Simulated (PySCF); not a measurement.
**CH₁₂Si₄: geometry relaxation (part 1 of 3)**

CH₁₂Si₄, computed with PBE0/def2-SVP, RKS, dispersion D3(BJ) (PySCF 2.14.0).

The geometry: force field. Figures and captions count atoms from 1; the log counts them from 0 in places.

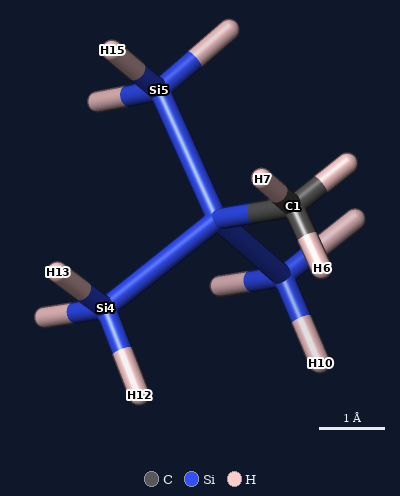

Figure 1. The structure as given in the input (stick view, seen at a tilt; atoms are numbered from 1 in the order of the input). Bond lengths as drawn: C–H 1.10 Å, C–Si 1.84 Å, H–Si 1.48 Å and Si–Si 2.27 Å.

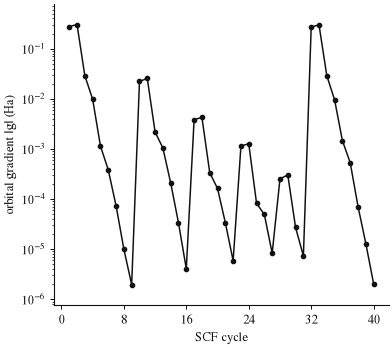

Figure 2. Convergence of the self-consistent field: orbital gradient |g| against the SCF cycle. All cycles printed in the log are drawn one after another.

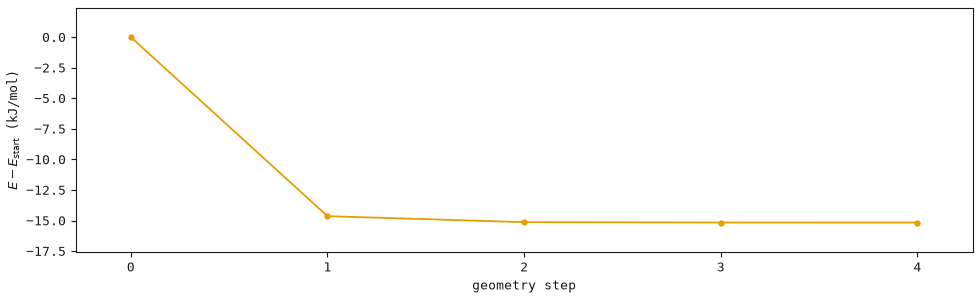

Figure 3. Progress of the relaxation, step by step (steps are counted from 0).

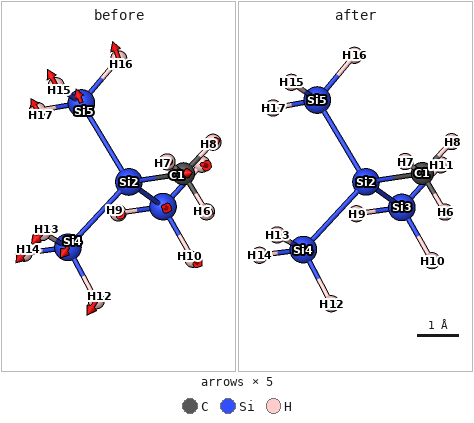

Figure 4. Before (left) and after (right) the relaxation, at one scale (ball-and-stick view, seen at a tilt). The red arrows give the displacements, magnified 5 times. The largest moves after the best rigid fit, 0.094 Å, are those of H10, H11, H12, H13, H15 and H16. By element the largest moves are H 0.094 Å, Si 0.077 Å, C 0.064 Å. Among the contacts that change: Si2–Si3 2.269 → 2.345 Å, C1–Si2 1.837 → 1.896 Å, Si3–H10 1.485 → 1.497 Å, C1–H6 1.095 → 1.101 Å. After 4 geometry steps the energy has fallen by 15.2 kJ/mol. Largest force component: 1.1 eV/Å at the start, 0.0091 eV/Å at the end. (Atoms are counted from 1 in the order of the input.)

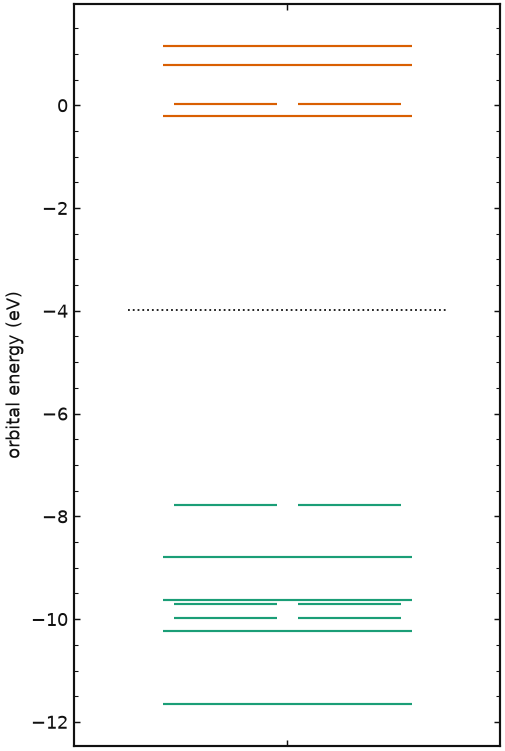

Figure 5. Orbital energies near the frontier; the dotted line parts filled from empty levels, and levels within 0.02 eV of each other stand side by side. Highest filled −7.78 eV, lowest empty −0.21 eV, 7.57 eV apart.

The input and output of the run follow.

The input (job.py):
```python
from pyscf import gto, dft
from pyscf.geomopt.geometric_solver import kernel as optimise

system = gto.M(
    atom='''
C     -0.178170    -0.224750    -1.996970
Si    -0.015960    -0.020130    -0.178880
Si    -0.175010     2.159650     0.431640
Si    -1.635750    -1.153850     0.934890
Si     1.983600    -0.787780     0.570780
H     -1.142420     0.144950    -2.361630
H     -0.101780    -1.275950    -2.294570
H      0.602410     0.321440    -2.537170
H     -0.041450     2.301960     1.902950
H     -1.489150     2.709780     0.012880
H      0.895140     2.950910    -0.226900
H     -2.974800    -0.660180     0.524750
H     -1.552790    -2.601830     0.616390
H     -1.486020    -0.975010     2.400640
H      2.128220    -2.229520     0.246080
H      3.090490    -0.046710    -0.085410
H      2.093410    -0.612970     2.040550
''',
    basis='def2-svp',
    verbose=4,
    spin=0,
    charge=0,
    max_memory=12400,
)

ks = dft.RKS(system)
ks.xc = 'pbe0'
ks.grids.level = 4
ks.conv_tol = 1e-09
ks.disp = 'd3bj'
converged, mol_eq = optimise(ks, maxsteps=120)
print('converged:', converged)
print(mol_eq.tostring())

ks.reset(mol_eq)
system = mol_eq
ks.kernel()
energy = ks.e_tot
print('E = %.10f Eh' % energy)
```

Launch command:
```bash
OMP_NUM_THREADS=8 python job.py
```

Log:
```
PySCF version 2.14.0

[INPUT] num. atoms = 17
[INPUT] num. electrons = 74
[INPUT] charge = 0
[INPUT] spin (= nelec alpha-beta = 2S) = 0
[INPUT] symmetry False subgroup None
[INPUT] Mole.unit = angstrom
[INPUT] Symbol           X                Y                Z      unit          X                Y                Z       unit  Magmom
[INPUT]  1 C     -0.178170000000  -0.224750000000  -1.996970000000 AA   -0.336692503614  -0.424715946496  -3.773726378973 Bohr   0.0
[INPUT]  2 Si    -0.015960000000  -0.020130000000  -0.178880000000 AA   -0.030160028948  -0.038040186887  -0.338034209162 Bohr   0.0
[INPUT]  3 Si    -0.175010000000   2.159650000000   0.431640000000 AA   -0.330720969060   4.081147024917   0.815681384407 Bohr   0.0
[INPUT]  4 Si    -1.635750000000  -1.153850000000   0.934890000000 AA   -3.091119508257  -2.180460488829   1.766686056595 Bohr   0.0
[INPUT]  5 Si     1.983600000000  -0.787780000000   0.570780000000 AA    3.748460740687  -1.488688446410   1.078617877379 Bohr   0.0
[INPUT]  6 H     -1.142420000000   0.144950000000  -2.361630000000 AA   -2.158860919226   0.273915801756  -4.462833907557 Bohr   0.0
[INPUT]  7 H     -0.101780000000  -1.275950000000  -2.294570000000 AA   -0.192336324958  -2.411196048639  -4.336108873643 Bohr   0.0
[INPUT]  8 H      0.602410000000   0.321440000000  -2.537170000000 AA    1.138389914699   0.607433565480  -4.794556431463 Bohr   0.0
[INPUT]  9 H     -0.041450000000   2.301960000000   1.902950000000 AA   -0.078329147863   4.350073949704   3.596054328741 Bohr   0.0
[INPUT] 10 H     -1.489150000000   2.709780000000   0.012880000000 AA   -2.814085658396   5.120742057824   0.024339672484 Bohr   0.0
[INPUT] 11 H      0.895140000000   2.950910000000  -0.226900000000 AA    1.691569443143   5.576411718240  -0.428778857664 Bohr   0.0
[INPUT] 12 H     -2.974800000000  -0.660180000000   0.524750000000 AA   -5.621557275356  -1.247559392915   0.991633783866 Bohr   0.0
[INPUT] 13 H     -1.552790000000  -2.601830000000   0.616390000000 AA   -2.934347828963  -4.916746122677   1.164808285921 Bohr   0.0
[INPUT] 14 H     -1.486020000000  -0.975010000000   2.400640000000 AA   -2.808170815626  -1.842501868712   4.536552123676 Bohr   0.0
[INPUT] 15 H      2.128220000000  -2.229520000000   0.246080000000 AA    4.021752932822  -4.213182189240   0.465023804733 Bohr   0.0
[INPUT] 16 H      3.090490000000  -0.046710000000  -0.085410000000 AA    5.840179690707  -0.088269107278  -0.161401508299 Bohr   0.0
[INPUT] 17 H      2.093410000000  -0.612970000000   2.040550000000 AA    3.955971566426  -1.158345422575   3.856080643481 Bohr   0.0

nuclear repulsion = 434.899253259843
number of shells = 74
number of NR pGTOs = 252
number of NR cGTOs = 146
basis = def2-svp
ecp = {}
Create scanner for <class 'pyscf.grad.rks.Gradients'>
Create scanner for <class 'pyscf.dft.rks.RKS'>

#|     Arguments passed to driver run_optimizer():      |#
customengine              <pyscf.geomopt.geometric_solver.PySCFEngine object>
maxiter                   120
----------------------------------------------------------
Custom engine selected.
Bonds will be generated from interatomic distances less than 1.20 times sum of covalent radii
51 internal coordinates being used (instead of 51 Cartesians)
Internal coordinate system (atoms numbered from 1):
Distance 1-2
Distance 1-6
Distance 1-7
Distance 1-8
Distance 2-3
Distance 2-4
Distance 2-5
Distance 3-9
Distance 3-10
Distance 3-11
Distance 4-12
Distance 4-13
Distance 4-14
Distance 5-15
Distance 5-16
Distance 5-17
Angle 2-1-6
Angle 2-1-7
Angle 2-1-8
Angle 6-1-7
Angle 6-1-8
Angle 7-1-8
Angle 1-2-3
Angle 1-2-4
Angle 1-2-5
Angle 3-2-4
Angle 3-2-5
Angle 4-2-5
Angle 2-3-9
Angle 2-3-10
Angle 2-3-11
Angle 9-3-10
Angle 9-3-11
Angle 10-3-11
Angle 2-4-12
Angle 2-4-13
Angle 2-4-14
Angle 12-4-13
Angle 12-4-14
Angle 13-4-14
Angle 2-5-15
Angle 2-5-16
Angle 2-5-17
Angle 15-5-16
Angle 15-5-17
Angle 16-5-17
Dihedral 6-1-2-3
Dihedral 6-1-2-4
Dihedral 6-1-2-5
Dihedral 7-1-2-3
Dihedral 7-1-2-4
Dihedral 7-1-2-5
Dihedral 8-1-2-3
Dihedral 8-1-2-4
Dihedral 8-1-2-5
Dihedral 1-2-3-9
Dihedral 1-2-3-10
Dihedral 1-2-3-11
Dihedral 4-2-3-9
Dihedral 4-2-3-10
Dihedral 4-2-3-11
Dihedral 5-2-3-9
Dihedral 5-2-3-10
Dihedral 5-2-3-11
Dihedral 1-2-4-12
Dihedral 1-2-4-13
Dihedral 1-2-4-14
Dihedral 3-2-4-12
Dihedral 3-2-4-13
Dihedral 3-2-4-14
Dihedral 5-2-4-12
Dihedral 5-2-4-13
Dihedral 5-2-4-14
Dihedral 1-2-5-15
Dihedral 1-2-5-16
Dihedral 1-2-5-17
Dihedral 3-2-5-15
Dihedral 3-2-5-16
Dihedral 3-2-5-17
Dihedral 4-2-5-15
Dihedral 4-2-5-16
Dihedral 4-2-5-17
Translation-X 1-17
Translation-Y 1-17
Translation-Z 1-17
Rotation-A 1-17
Rotation-B 1-17
Rotation-C 1-17
<class 'geometric.internal.Distance'> : 16
<class 'geometric.internal.Angle'> : 30
<class 'geometric.internal.Dihedral'> : 36
<class 'geometric.internal.TranslationX'> : 1
<class 'geometric.internal.TranslationY'> : 1
<class 'geometric.internal.TranslationZ'> : 1
<class 'geometric.internal.RotationA'> : 1
<class 'geometric.internal.RotationB'> : 1
<class 'geometric.internal.RotationC'> : 1
> ===== Optimization Info: ====
> Job type: Energy minimization
> Maximum number of optimization cycles: 120
> Initial / maximum trust radius (Angstrom): 0.100 / 0.300
> Convergence Criteria:
> Will converge when all 5 criteria are reached:
>  |Delta-E| < 1.00e-06
>  RMS-Grad  < 3.00e-04
>  Max-Grad  < 4.50e-04
>  RMS-Disp  < 1.20e-03
>  Max-Disp  < 1.80e-03
> === End Optimization Info ===

Geometry optimization cycle 1
Cartesian coordinates (Angstrom)
 Atom        New coordinates             dX        dY        dZ
   C  -0.178170  -0.224750  -1.996970    0.000000  0.000000  0.000000
  Si  -0.015960  -0.020130  -0.178880    0.000000  0.000000  0.000000
  Si  -0.175010   2.159650   0.431640    0.000000  0.000000  0.000000
  Si  -1.635750  -1.153850   0.934890    0.000000  0.000000  0.000000
  Si   1.983600  -0.787780   0.570780   -0.000000  0.000000  0.000000
   H  -1.142420   0.144950  -2.361630    0.000000  0.000000  0.000000
   H  -0.101780  -1.275950  -2.294570    0.000000  0.000000  0.000000
   H   0.602410   0.321440  -2.537170    0.000000  0.000000  0.000000
   H  -0.041450   2.301960   1.902950    0.000000  0.000000  0.000000
   H  -1.489150   2.709780   0.012880    0.000000 -0.000000  0.000000
   H   0.895140   2.950910  -0.226900    0.000000 -0.000000  0.000000
   H  -2.974800  -0.660180   0.524750    0.000000  0.000000  0.000000
   H  -1.552790  -2.601830   0.616390    0.000000  0.000000  0.000000
   H  -1.486020  -0.975010   2.400640    0.000000  0.000000 -0.000000
   H   2.128220  -2.229520   0.246080    0.000000  0.000000  0.000000
   H   3.090490  -0.046710  -0.085410    0.000000  0.000000  0.000000
   H   2.093410  -0.612970   2.040550    0.000000  0.000000  0.000000

WARN: Mole.unit (angstrom) is changed to Bohr

New geometry
   1 C     -0.178170000000  -0.224750000000  -1.996970000000 AA   -0.336692503614  -0.424715946496  -3.773726378973 Bohr
   2 Si    -0.015960000000  -0.020130000000  -0.178880000000 AA   -0.030160028948  -0.038040186887  -0.338034209162 Bohr
   3 Si    -0.175010000000   2.159650000000   0.431640000000 AA   -0.330720969060   4.081147024917   0.815681384407 Bohr
   4 Si    -1.635750000000  -1.153850000000   0.934890000000 AA   -3.091119508257  -2.180460488829   1.766686056595 Bohr
   5 Si     1.983600000000  -0.787780000000   0.570780000000 AA    3.748460740687  -1.488688446410   1.078617877379 Bohr
   6 H     -1.142420000000   0.144950000000  -2.361630000000 AA   -2.158860919226   0.273915801756  -4.462833907557 Bohr
   7 H     -0.101780000000  -1.275950000000  -2.294570000000 AA   -0.192336324958  -2.411196048639  -4.336108873643 Bohr
   8 H      0.602410000000   0.321440000000  -2.537170000000 AA    1.138389914699   0.607433565480  -4.794556431463 Bohr
   9 H     -0.041450000000   2.301960000000   1.902950000000 AA   -0.078329147863   4.350073949704   3.596054328741 Bohr
  10 H     -1.489150000000   2.709780000000   0.012880000000 AA   -2.814085658396   5.120742057824   0.024339672484 Bohr
  11 H      0.895140000000   2.950910000000  -0.226900000000 AA    1.691569443143   5.576411718240  -0.428778857664 Bohr
  12 H     -2.974800000000  -0.660180000000   0.524750000000 AA   -5.621557275356  -1.247559392915   0.991633783866 Bohr
  13 H     -1.552790000000  -2.601830000000   0.616390000000 AA   -2.934347828963  -4.916746122677   1.164808285921 Bohr
  14 H     -1.486020000000  -0.975010000000   2.400640000000 AA   -2.808170815626  -1.842501868712   4.536552123676 Bohr
  15 H      2.128220000000  -2.229520000000   0.246080000000 AA    4.021752932822  -4.213182189240   0.465023804733 Bohr
  16 H      3.090490000000  -0.046710000000  -0.085410000000 AA    5.840179690707  -0.088269107278  -0.161401508299 Bohr
  17 H      2.093410000000  -0.612970000000   2.040550000000 AA    3.955971566426  -1.158345422575   3.856080643481 Bohr

******** <class 'pyscf.scf.hf.RKS_Scanner'> ********
method = RKS_Scanner
initial guess = minao
damping factor = 0
level_shift factor = 0
DIIS = <class 'pyscf.scf.diis.CDIIS'>
diis_start_cycle = 1
diis_space = 8
diis_damp = 0
SCF conv_tol = 1e-09
SCF conv_tol_grad = None
SCF max_cycles = 50
direct_scf = True
direct_scf_tol = 1e-13
XC library pyscf.dft.libxc version 7.0.0
    S. Lehtola, C. Steigemann, M. J.T. Oliveira, and M. A.L. Marques.,  SoftwareX 7, 1–5 (2018)
XC functionals = pbe0
radial grids:
    Treutler-Ahlrichs [JCP 102, 346 (1995); DOI:10.1063/1.469408] (M4) radial grids

becke partition: Becke, JCP 88, 2547 (1988); DOI:10.1063/1.454033
pruning grids: <function nwchem_prune>
grids dens level: 4
symmetrized grids: False
atomic radii adjust function: <function treutler_atomic_radii_adjust>
small_rho_cutoff = 0
Set gradient conv threshold to 3.16228e-05
Initial guess from minao.
tot grids = 332776
Calc dispersion correction with DFTD3.
Parameters: xc=pbe0, version=d3bj, atm=False
init E= -1202.20948253633
  HOMO = -0.297563940628923  LUMO = -0.0546485779890187  gap/eV = 6.61006
cycle= 1 E= -1202.34167065589  delta_E= -0.132  |g|= 0.276  |ddm|= 3.66
  HOMO = -0.281330239478207  LUMO = 0.00509282053824785  gap/eV = 7.79397
cycle= 2 E= -1202.33684127396  delta_E= 0.00483  |g|= 0.303  |ddm|= 0.563
  HOMO = -0.285049556628311  LUMO = -0.0040212122280181  gap/eV = 7.64717
cycle= 3 E= -1202.3624027744  delta_E= -0.0256  |g|= 0.0289  |ddm|= 0.325
  HOMO = -0.286482192932309  LUMO = -0.00416456053847281  gap/eV = 7.68225
cycle= 4 E= -1202.36267315486  delta_E= -0.00027  |g|= 0.00981  |ddm|= 0.0594
  HOMO = -0.286951804021769  LUMO = -0.00447791537833808  gap/eV = 7.68651
cycle= 5 E= -1202.362715901  delta_E= -4.27e-05  |g|= 0.00114  |ddm|= 0.0197
  HOMO = -0.286757616548851  LUMO = -0.00432623224502171  gap/eV = 7.68535
cycle= 6 E= -1202.36271631799  delta_E= -4.17e-07  |g|= 0.000382  |ddm|= 0.00245
  HOMO = -0.286814961898925  LUMO = -0.00436714150560613  gap/eV = 7.68580
cycle= 7 E= -1202.36271637056  delta_E= -5.26e-08  |g|= 7.34e-05  |ddm|= 0.000706
  HOMO = -0.286801587567444  LUMO = -0.00435521088888313  gap/eV = 7.68576
cycle= 8 E= -1202.36271637282  delta_E= -2.26e-09  |g|= 1e-05  |ddm|= 0.000129
  HOMO = -0.286804065205019  LUMO = -0.00435691531250404  gap/eV = 7.68578
cycle= 9 E= -1202.36271637286  delta_E= -3.87e-11  |g|= 1.95e-06  |ddm|= 2.35e-05
  HOMO = -0.28680368556658  LUMO = -0.00435670162151869  gap/eV = 7.68577
Extra cycle  E= -1202.36271637286  delta_E= -4.09e-12  |g|= 1.16e-06  |ddm|= 5.47e-06
converged SCF energy = -1202.36271637286

******** <class 'pyscf.grad.rhf.Gradients_Scanner'> for <class 'pyscf.scf.hf.RKS_Scanner'> ********
unit = Eh/Bohr
grid_response = False
Calc dispersion correction with DFTD3.
Parameters: xc=pbe0, version=d3bj, atm=False
--------------- RKS_Scanner gradients ---------------
         x                y                z
0 C     0.0018507986     0.0023314758     0.0207662802
1 Si    -0.0004235250    -0.0005313354    -0.0047430988
2 Si     0.0009545785    -0.0117674374    -0.0023174705
3 Si     0.0089187251     0.0062909859    -0.0050567894
4 Si    -0.0108071322     0.0042947645    -0.0030759355
5 H     0.0040026224    -0.0017074857     0.0003742196
6 H    -0.0004306770     0.0043482582     0.0000889998
7 H    -0.0034282015    -0.0024576034     0.0011202345
8 H    -0.0003599001    -0.0006140719    -0.0041906099
9 H     0.0040489281    -0.0025951314     0.0008602326
10 H    -0.0032017733    -0.0033274946     0.0015878384
11 H     0.0047292770    -0.0010487874     0.0006243344
12 H     0.0004055214     0.0048560651     0.0003459965
13 H    -0.0002606485    -0.0003902473    -0.0042261831
14 H    -0.0012837287     0.0046866088     0.0005164664
15 H    -0.0042098232    -0.0019526550     0.0015238294
16 H    -0.0005056622    -0.0004141671    -0.0041995290
----------------------------------------------
cycle 1: E = -1202.36271637  dE = -1202.36  norm(grad) = 0.0339384
Step    0 : Gradient = 8.231e-03/2.098e-02 (rms/max) Energy = -1202.3627163729
Hessian Eigenvalues: 2.30000e-02 2.30000e-02 2.30000e-02 ... 3.42195e-01 3.42201e-01 3.42206e-01
```

The PySCF run behind this (17 atoms in its input) needed 67 s of wall time on 8 threads of Arm Neoverse V1. The host was shared with other jobs, which can slow a run.
